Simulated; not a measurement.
# MoS: from a guess to a relaxed structure

Aim: relax a trial structure of MoS and see where it ends.

Method: DFT PBE, scalar-relativistic, plane waves, PAW.

## Step 1: The system as given

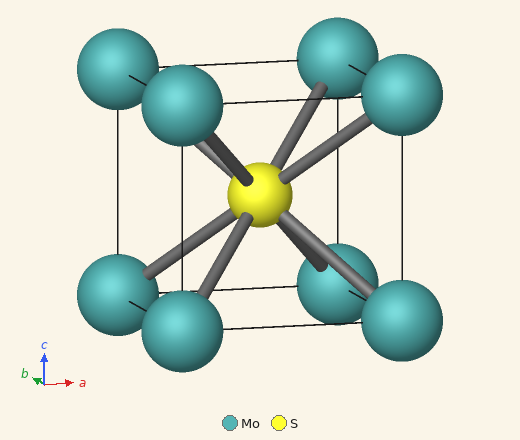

Start, viewed slightly off an axis; molybdenum teal, sulfur yellow. Atoms on the faces are drawn again on the opposite ones.

Coordinates:

```cif
data_structure
_symmetry_space_group_name_H-M 'Pm-3m'
_symmetry_Int_Tables_number 221
_cell_length_a 3.4660
_cell_length_b 3.4660
_cell_length_c 3.4660
_cell_angle_alpha 90.000
_cell_angle_beta 90.000
_cell_angle_gamma 90.000
_cell_volume 41.64
loop_
_atom_site_label
_atom_site_type_symbol
_atom_site_symmetry_multiplicity
_atom_site_Wyckoff_symbol
_atom_site_fract_x
_atom_site_fract_y
_atom_site_fract_z
_atom_site_occupancy
Mo1 Mo 1 a 0.00000 0.00000 0.00000 1
S1 S 1 b 0.50000 0.50000 0.50000 1
```

A structure generator made this guess: species swapped into a database cell of PrHg (Pm-3m, No. 221), with S on the Pr sites and Mo on the Hg sites. Lengths come from tabulated atomic sizes and are only a guess.

## Step 2: Probe: one point on a coarse mesh

Contents of input.yaml:

```yaml
crystal:
  lattice:
    - [3.46604492, 0.0, 0.0]
    - [0.0, 3.46604492, 0.0]
    - [0.0, 0.0, 3.46604492]
  atoms:
    - { symbol: Mo, position: [0.0, 0.0, 0.0], spin: 1.0 }
    - { symbol: S, position: [0.5, 0.5, 0.5] }
basis:
  ecutwfc: 420
kpoints:
  mp_grid: { grid: [6, 6, 6] }
hamiltonian:
  xc: pbe
scf:
  occupations: { method: gaussian, width: 0.1 }
  lower_state_search: "off"
output:
  forces: true
  stress: true
  eigenvalues: true
  populations: true
magnetization:
  spin_polarized: true
```

Command:

```bash
$ dft run input.yaml --threads 1 --pin off --max-ram 2560MiB --backend cpu --events-out ev --progress --plain --runs-dir out
```

The program printed (excerpt; [...] marks lines left out):

```text
[...]
SCF converged after 13 iterations
Magnetization: 2.0000 μB (11.0000 up, 9.0000 down)
Absolute magnetization: 2.2733 μB (∫|ρ↑−ρ↓|, with the PAW one-centre terms)
Spin contamination: 0.0514 ħ² per cell (⟨S²⟩ above its minimum at these occupations)
Per-site moments (μB) at R_I (Å): [(1.7933875933780736, 1.2381942174434257), (-0.12476006229606486, 1.2381942174434257)]
Free energy (F): -5856.366731 eV
[...]
E sigma→0 (E₀):  -5856.364575 eV
Entropy (-TS):   -0.004311 eV (-2.155 meV/atom)
Fermi energy:    10.961673 eV
[...]
--- Forces (eV/Å), atoms counted from 1 ---
  atom   1  Mo    -0.00000000     0.00000000     0.00000000
  atom   2  S      0.00000000     0.00000000    -0.00000000
[...]
--- Stress (GPa, compression-positive) ---
      -26.714077       0.000000       0.000000
        0.000000     -26.714077       0.000000
        0.000000       0.000000     -26.714077
  P = ⅓ Tr σ = -26.7141 GPa (-267.141 kbar)
--- Band table (eV; the first three rows and the last of 40) ---
  k-point 0 ↑: bands = ["-51.0931", "-25.1445", "-25.1445", "-25.1445", "-3.0054", "8.3211", "8.3211", "8.9429", "8.9429", "8.9429", "10.4927", "10.4927", "10.4927", "11.1832", "19.0425"]
[...]
--- Löwdin populations: 2 sites ---
  site symbol       q [e]    m [muB]
     0     Mo     13.5720     2.1285
     1      S      6.3087    -0.1684
  spilling = 0.005966 (of n_electrons = 20.000000)
```

Run time: 6 s. Hardware: 1 thread of Intel Xeon at 2.50GHz (Skylake/Cascade Lake), shared host; peak memory 0.31 GiB.

By site:

| atom | moment in the atom's sphere (μB) | Löwdin electrons |
| --- | --- | --- |
| Mo1 | 1.79 | 13.57 |
| S2 | -0.12 | 6.31 |

The probe gives pressure -26.7 GPa, largest force 0.00 eV/Å, gap on this mesh none (metal). A guess like this is first relaxed loosely on the coarse mesh.

## Step 3: Rough relaxation on the coarse mesh

input.yaml, as its differences from that of step 2:

```diff
@@ -24 +24,6 @@
   spin_polarized: true
+relax:
+  adjacent_minimum: "off"
+  f_tol: 0.04
+  max_steps: 70
+  cell: { stress_tol: 0.4 }
```

Command:

```bash
$ dft run input.yaml --threads 1 --pin off --max-ram 2560MiB --backend cpu --events-out ev --progress --plain --runs-dir out
```

The program printed:

```text
Warning: RAYON_NUM_THREADS=1 ignored (pool sized by the plan → 1); use --threads N
Engine: dft, x86_64-unknown-linux-gnu
Pseudopotentials: kind: paw
Pseudopotential: Mo, paw, valence charge 14, recommended cutoff 420 eV (normal), Mo.paw
Pseudopotential: S, paw, valence charge 6, recommended cutoff 420 eV (normal), S.paw
Functional definition: PBE
  parameter kappa = 0.804
  parameter beta = 0.06672455060314922
  exchange = pbe_x(kappa = kappa, mu = beta*pi^2/3)
  correlation = pbe_c(beta = beta)
Crystal: 2 atoms, lattice volume = 41.639 Å³
Basis set: ecut = 420 eV, 799 PW (Γ), exchange–correlation on 48×48×48 points (8 copies of the dense FFT grid, shifted against one another)
Bands: 15, of which v1, the nominal top of the filled ones, is band 10 counted from 1 (9 counted from 0)
Symmetry: 48 space group operations
Space group: Pm-3m (ITA 221), of the structure as read, at distance tolerance 3.5e-5 Å
Magnetic group: BNS 221.92 (UNI 1594), of the structure as read, at distance tolerance 3.5e-5 Å
k-points: 20 of 216
Non-local potential: Mo, projectors of the file, l = 0: 3, l = 1: 2, l = 2: 2, l = 3: 1
Non-local potential: S, projectors of the file, l = 0: 2, l = 1: 2, l = 2: 2
PAW form: soft (Blöchl's): semilocal exchange-correlation on the pseudo side does not see the compensation charge
PAW one-centre angular grid: Mo, 590 points (default); XC on 64 Gauss nodes
PAW one-centre angular grid: S, 110 points (default); XC on 64 Gauss nodes
Initial density: superposition of atomic densities (chi_scale 0.1, normalization cell)
Starting moments: Σ|m| = 1 μB on 1 of 2 sites
Initial wavefunctions: pseudopotential atomic-orbital guess
Functional: x = pbe(κ = 0.804, μ = 0.2195149727645171), c = pbe(β = 0.06672455060314922)
SCF iter   1: F=—  HF=-5857.173354 eV  |F-HF|=—  |Δ(HF+E_count)|=         —  Δρ=4.60e-2 (↑4.60e-2 ↓3.39e-2)  dr2=4.83e0  dr2_m=8.33e-2  M=1.076 μB ∫|m|=1.077 μB  β_m=0.30  ethr=3.10e-3  ⟨swp⟩=5.2  Hψ=3175  notcnv=0
preconditioner: auto → none  [metal: Δε(μ)=0.017 eV  Ē_g=7.669 eV  σ=0.100 eV  W_gap=0.10  n_scr=6 (ndim 8)  ℏωp=19.9 eV  f_vac=0.000  D(μ)=6.23/eV (n_scr^D=92)  sad-step TF]
SCF iter   2: F=—  HF=-5856.432699 eV  |F-HF|=—  |Δ(HF+E_count)|=   7.41e-1  Δρ=2.39e-2 (↑2.08e-2 ↓2.39e-2)  dr2=1.34e0  dr2_m=3.44e-2  M=1.231 μB ∫|m|=1.239 μB  β_m=1.00  ethr=3.10e-3  ⟨swp⟩=2.3  Hψ=1219  notcnv=0  defer=19
SCF iter   3: F=—  HF=-5856.241401 eV  |F-HF|=—  |Δ(HF+E_count)|=   1.91e-1  Δρ=1.55e-2 (↑1.55e-2 ↓1.45e-2)  dr2=4.27e-2  dr2_m=7.07e-2  M=1.669 μB ∫|m|=1.746 μB  β_m=1.00  ethr=3.10e-3  ⟨swp⟩=2.4  Hψ=1024  notcnv=0  defer=19
SCF iter   4: F=—  HF=-5856.322487 eV  |F-HF|=—  |Δ(HF+E_count)|=   8.11e-2  Δρ=1.10e-2 (↑6.86e-3 ↓1.10e-2)  dr2=4.14e-2  dr2_m=2.84e-2  M=1.970 μB ∫|m|=2.092 μB  β_m=1.00  ethr=2.13e-4  ⟨swp⟩=2.1  Hψ=1397  notcnv=0  defer=21
SCF iter   5: F=—  HF=-5856.345955 eV  |F-HF|=—  |Δ(HF+E_count)|=   2.35e-2  Δρ=3.54e-3 (↑3.54e-3 ↓2.57e-3)  dr2=1.80e-3  dr2_m=3.01e-3  M=2.000 μB ∫|m|=2.207 μB  β_m=1.00  ethr=2.07e-4  ⟨swp⟩=2.5  Hψ=1001  notcnv=0  defer=21
SCF iter   6: F=—  HF=-5856.355921 eV  |F-HF|=—  |Δ(HF+E_count)|=   9.97e-3  Δρ=1.14e-3 (↑1.14e-3 ↓7.07e-4)  dr2=1.32e-4  dr2_m=2.85e-4  M=2.000 μB ∫|m|=2.246 μB  β_m=0.30  ethr=8.99e-6  ⟨swp⟩=2.0  Hψ=1073  notcnv=0  defer=19
Mixer restart at iter 6: flushing history
spin-set hold released at iteration 6 (site moments contracting): the magnetisation degrees of freedom join the quasi-Newton model from the next iteration; the mixer history was flushed
SCF iter   7: F=—  HF=-5856.361232 eV  |F-HF|=—  |Δ(HF+E_count)|=   5.31e-3  Δρ=8.86e-4 (↑8.86e-4 ↓6.75e-4)  dr2=2.85e-5  dr2_m=2.10e-4  M=2.000 μB ∫|m|=2.251 μB  β_m=0.65  ethr=6.62e-7  ⟨swp⟩=2.5  Hψ=902  notcnv=0  defer=19
SCF iter   8: F=—  HF=-5856.366826 eV  |F-HF|=—  |Δ(HF+E_count)|=   5.59e-3  Δρ=7.55e-4 (↑7.55e-4 ↓1.33e-4)  dr2=6.84e-4  dr2_m=4.26e-5  M=2.000 μB ∫|m|=2.271 μB  β_m=0.51  ethr=1.43e-7  ⟨swp⟩=2.4  Hψ=1038  notcnv=0  defer=19
SCF iter   9: F=—  HF=-5856.366711 eV  |F-HF|=—  |Δ(HF+E_count)|=   1.15e-4  Δρ=2.92e-4 (↑1.41e-4 ↓2.92e-4)  dr2=4.29e-5  dr2_m=1.53e-5  M=2.000 μB ∫|m|=2.269 μB  β_m=0.52  ethr=1.43e-7  ⟨swp⟩=2.4  Hψ=1013  notcnv=0  defer=19
SCF iter  10: F=—  HF=-5856.366723 eV  |F-HF|=—  |Δ(HF+E_count)|=   1.17e-5  Δρ=1.29e-4 (↑1.29e-4 ↓1.13e-4)  dr2=2.77e-7  dr2_m=5.44e-6  M=2.000 μB ∫|m|=2.271 μB  β_m=0.70  ethr=1.43e-7  ⟨swp⟩=1.9  Hψ=756  notcnv=0  defer=19
SCF iter  11: F=—  HF=-5856.366731 eV  |F-HF|=—  |Δ(HF+E_count)|=   7.99e-6  Δρ=2.04e-5 (↑2.04e-5 ↓1.97e-5)  dr2=1.18e-9  dr2_m=1.53e-7  M=2.000 μB ∫|m|=2.273 μB  β_m=0.85  ethr=5.00e-10  ⟨swp⟩=7.9  Hψ=3096  notcnv=0
iter 12 did not close the SCF: its close was put off for a magnetic moment that had not settled (scf_convergence_deferred on its scf_iter line)
SCF iter  12: F=-5856.366731 eV  HF=-5856.366731 eV  |F-HF|=5.27e-9  |Δ(HF+E_count)|=   2.82e-7  Δρ=3.66e-6 (↑2.85e-6 ↓3.66e-6)  dr2=5.33e-10  dr2_m=3.98e-9  M=2.000 μB ∫|m|=2.274 μB  β_m=0.93  ethr=5.90e-12  ⟨swp⟩=4.2  Hψ=1866  notcnv=0
SCF iter  13: F=-5856.366731 eV  HF=-5856.366731 eV  |F-HF|=2.91e-11  |Δ(HF+E_count)|=   8.87e-9  Δρ=2.65e-7 (↑2.65e-7 ↓2.10e-7)  dr2=1.33e-11  dr2_m=2.02e-11  M=2.000 μB ∫|m|=2.274 μB  ethr=2.66e-12  ⟨swp⟩=1.1  Hψ=1840  notcnv=0
SCF 1 converged in 13 iterations: F = -5856.366731 eV  dr2 = 1.33e-11
relax step   1: F+E_penalty+E_count = -5856.36673095 eV  Δ(F+E_penalty+E_count) = +0.000e0 eV  max|allowed force component| = 2.597e-30 eV/Å  Δτ_max = 0.0000 Å  P = -26.714 GPa  Ω = 41.639 Å³  (13 SCF iters, dr2 threshold 1.00e-7 eV, accepted)
[... 17 lines left out ...]
relax step   2: F+E_penalty+E_count = -5857.27864935 eV  Δ(F+E_penalty+E_count) = -9.119e-1 eV  max|allowed force component| = 6.574e-31 eV/Å  Δτ_max = 0.0000 Å  P = -23.013 GPa  Ω = 35.842 Å³  energy of the carried Pulay correction = +6.525e-4 eV  (8 SCF iters, dr2 threshold 2.00e-7 eV, accepted)
[... 19 lines left out ...]
relax step   3: F+E_penalty+E_count = -5858.14329094 eV  Δ(F+E_penalty+E_count) = -8.646e-1 eV  max|allowed force component| = 1.446e-30 eV/Å  Δτ_max = 0.0000 Å  P = -19.631 GPa  Ω = 30.609 Å³  energy of the carried Pulay correction = +1.332e-3 eV  (11 SCF iters, dr2 threshold 2.00e-7 eV, accepted)
[... 18 lines left out ...]
relax step   4: F+E_penalty+E_count = -5858.34257914 eV  Δ(F+E_penalty+E_count) = -1.993e-1 eV  max|allowed force component| = 2.958e-31 eV/Å  Δτ_max = 0.0000 Å  P = +11.286 GPa  Ω = 25.912 Å³  energy of the carried Pulay correction = +2.031e-3 eV  (9 SCF iters, dr2 threshold 2.00e-7 eV, accepted)
[... 17 lines left out ...]
relax step   5: F+E_penalty+E_count = -5858.38115584 eV  Δ(F+E_penalty+E_count) = -3.858e-2 eV  max|allowed force component| = 3.616e-31 eV/Å  Δτ_max = 0.0000 Å  P = -2.449 GPa  Ω = 27.449 Å³  energy of the carried Pulay correction = +1.792e-3 eV  (8 SCF iters, dr2 threshold 2.00e-7 eV, accepted)
[... 16 lines left out ...]
relax step   6: F+E_penalty+E_count = -5858.38362336 eV  Δ(F+E_penalty+E_count) = -2.468e-3 eV  max|allowed force component| = 1.906e-30 eV/Å  Δτ_max = 0.0000 Å  P = +0.130 GPa  Ω = 27.119 Å³  energy of the carried Pulay correction = +1.842e-3 eV  (8 SCF iters, dr2 threshold 2.00e-7 eV, accepted)
[... 10 lines left out ...]
relax step   7: F+E_penalty+E_count = -5858.38231516 eV  Δ(F+E_penalty+E_count) = +1.308e-3 eV  max|allowed force component| = 4.404e-30 eV/Å  Δτ_max = 0.0000 Å  P = +0.121 GPa  Ω = 27.119 Å³  stress off target by 1.21e-1 GPa  SCF on the basis re-selected at this cell (its energy is not comparable with the rows above)  (5 SCF iters)
basis re-selected at this cell: Δ(F+E_penalty+E_count) = +1.308e-3 eV, ΔP = -0.009 GPa vs the last step (what re-selecting the basis moved, of the pressure what is left beyond the Pulay correction that the steps carried, after the strain that the cell walked since its last selection, with what the two solves' SCF thresholds leave and, on support functions, any second-order correction that the steps lacked; it is no measure of the basis error at this ecutwfc). This SCF's stress stands 1.21e-1 GPa from its target on what of the cell is left free (relax.cell.stress_tol is 4.00e-1 GPa) and its largest allowed force component is 4.40e-30 eV/Å (relax.f_tol is 4.00e-2 eV/Å): within both
SCF converged after 5 iterations
Magnetization: 0.0000 μB (10.0000 up, 10.0000 down)
Absolute magnetization: 0.0000 μB (∫|ρ↑−ρ↓|, with the PAW one-centre terms)
Spin contamination: 0.0000 ħ² per cell (⟨S²⟩ above its minimum at these occupations)
Per-site moments (μB) at R_I (Å): [(2.496632239716561e-7, 1.0732824306060287), (-1.631435840882813e-8, 1.0732824306060287)]
Free energy (F): -5858.382315 eV
Harris-Foulkes:  -5858.382315 eV  (|F-HF|=4.76e-10)
Internal energy: -5858.375387 eV  (E = F + TS)
E sigma→0 (E₀):  -5858.378851 eV
Entropy (-TS):   -0.006928 eV (-3.464 meV/atom)
Fermi energy:    18.874594 eV
--- Per-component energies (eV) ---
  E_band       = -27.314372
  E_kinetic    = 553.668493
  E_local      = -913.891703  (includes V_loc(G=0)·N_el)
  E_nonlocal   = 171.700166
  E_hartree    = 314.922873
  E_xc         = -282.519314
  E_vxc        = -319.276212  (∫ρ·V_xc dr)
  E_paw        = -3801.949469  (= ΣΔE_a)
  E_vpaw       = -149.361278  (= ΣTr[D̂ρ^β])
  E_aug_tail   = 0.000045  (compensation charges beyond the density's cutoff)
  E_ewald      = -1900.306477
  E_smearing   = -0.006928  (= −TS)
  E_closure    = 0.000000  (closes the sum)
  Σ components = -5858.382315   (vs F -5858.382315, Δ=0.00e0)
--- Forces (eV/Å), atoms counted from 1 ---
  atom   1  Mo     0.00000000     0.00000000    -0.00000000
  atom   2  S      0.00000000     0.00000000    -0.00000000
  max |Σ_I F_I| component: 9.07e-30 eV/Å
--- Stress (GPa, compression-positive) ---
        0.120745      -0.000000      -0.000000
       -0.000000       0.120745      -0.000000
       -0.000000      -0.000000       0.120745
  P = ⅓ Tr σ = 0.1207 GPa (1.207 kbar)
--- Band table (eV; the first three rows and the last of 40) ---
  k-point 0 ↑: bands = ["-42.4135", "-16.3338", "-16.3338", "-16.3338", "2.0387", "14.7108", "14.7108", "16.4629", "16.4629", "16.4629", "19.6359", "19.6359", "19.6359", "23.2137", "28.0646"]
  k-point 1 ↑: bands = ["-42.4037", "-16.4531", "-16.3227", "-16.3227", "2.4329", "13.2996", "14.9554", "15.8318", "15.8318", "17.1722", "19.7553", "20.4521", "20.4521", "24.4173", "26.6834"]
  k-point 2 ↑: bands = ["-42.3839", "-16.6853", "-16.3005", "-16.3005", "3.4042", "10.8413", "14.9461", "14.9461", "15.5326", "19.3306", "20.0106", "21.9939", "21.9939", "24.5322", "25.4239"]
  k-point 19 ↓: bands = ["-42.2989", "-16.6517", "-16.6517", "-16.6517", "6.2713", "10.5497", "10.5497", "10.5497", "21.7237", "21.7237", "22.0798", "22.0798", "22.0798", "23.7488", "23.7488"]
--- Relaxed structure (6 steps of the walk, 6 accepted, 1 SCFs on fresh bases) ---
  F+E_penalty+E_count = -5858.38231516 eV   max|allowed force component| = 4.404e-30 eV/Å   (the final SCF, on the basis selected at the relaxed cell)
  cell:  # Å, volume = 27.1193 Å³
    - [3.004411637463692, -2.1506217712324133e-33, -2.1506217712324133e-33]
    - [1.4444474582904267e-33, 3.004411637463692, 0.0]
    - [-1.1234591342258874e-33, 5.135813185032629e-34, 3.0044116374636927]
  atoms:
    - { symbol: Mo, position: [-1.3602004932144042e-35, 1.8811283416768315e-36, 5.788087205170212e-37] }
    - { symbol: S, position: [0.49999999999999994, 0.49999999999999994, 0.49999999999999994] }
--- Löwdin populations: 2 sites ---
  site symbol       q [e]    m [muB]
     0     Mo     13.9034     0.0000
     1      S      5.8899    -0.0000
  spilling = 0.010335 (of n_electrons = 20.000000)
```

Run time: 32 s. Hardware: 1 thread of Intel Xeon at 2.50GHz (Skylake/Cascade Lake), shared host; peak memory 0.33 GiB.

Relaxation path:

| step | E - E(step 1) (eV/cell) | largest force component (eV/Å) | pressure (GPa) | volume (Å³) |
| --- | --- | --- | --- | --- |
| 1 | 0.0000 | 0.0000 | -26.71 | 41.64 |
| 2 | -0.9119 | 0.0000 | -23.01 | 35.84 |
| 3 | -1.7766 | 0.0000 | -19.63 | 30.61 |
| 4 | -1.9758 | 0.0000 | 11.29 | 25.91 |
| 5 | -2.0144 | 0.0000 | -2.45 | 27.45 |
| 6 | -2.0169 | 0.0000 | 0.13 | 27.12 |
| 7 | -2.0156 | 0.0000 | 0.12 | 27.12 |

Step 1 is the start. Step 7 repeats the geometry before it on a plane-wave basis chosen anew for that cell, so its energy need not be comparable with the rows above.

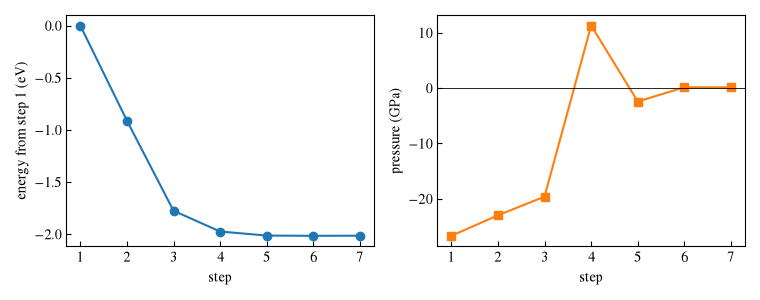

Energy and pressure along the relaxation.

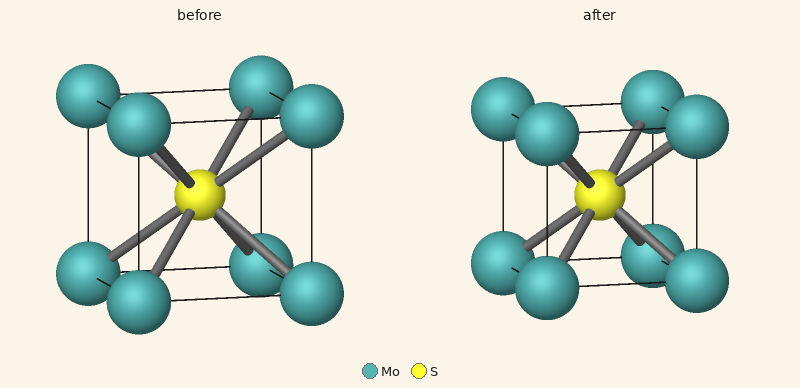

The structure before (left) and after (right) the relaxation, drawn at the same scale.

|  | before | after | change |
| --- | --- | --- | --- |
| a (Å) | 3.466 | 3.004 | -13.3 % |
| b (Å) | 3.466 | 3.004 | -13.3 % |
| c (Å) | 3.466 | 3.004 | -13.3 % |
| volume (Å³/atom) | 20.82 | 13.56 | -34.9 % |
| shortest distance (Å) | 3.002 | 2.602 | -13.3 % |
| space group (0.01 Å) | Pm-3m | Pm-3m | same |

Forces and stress were held to the start's 48 operations: a distortion of lower symmetry was not tested.

Per atom:

| atom | Löwdin electrons |
| --- | --- |
| Mo1 | 13.90 |
| S2 | 5.89 |

The Löwdin counts miss 0.21 of the 20 electrons, which the atomic orbitals do not span, so they are no charges.

(Part 1 of 2 ends here.)
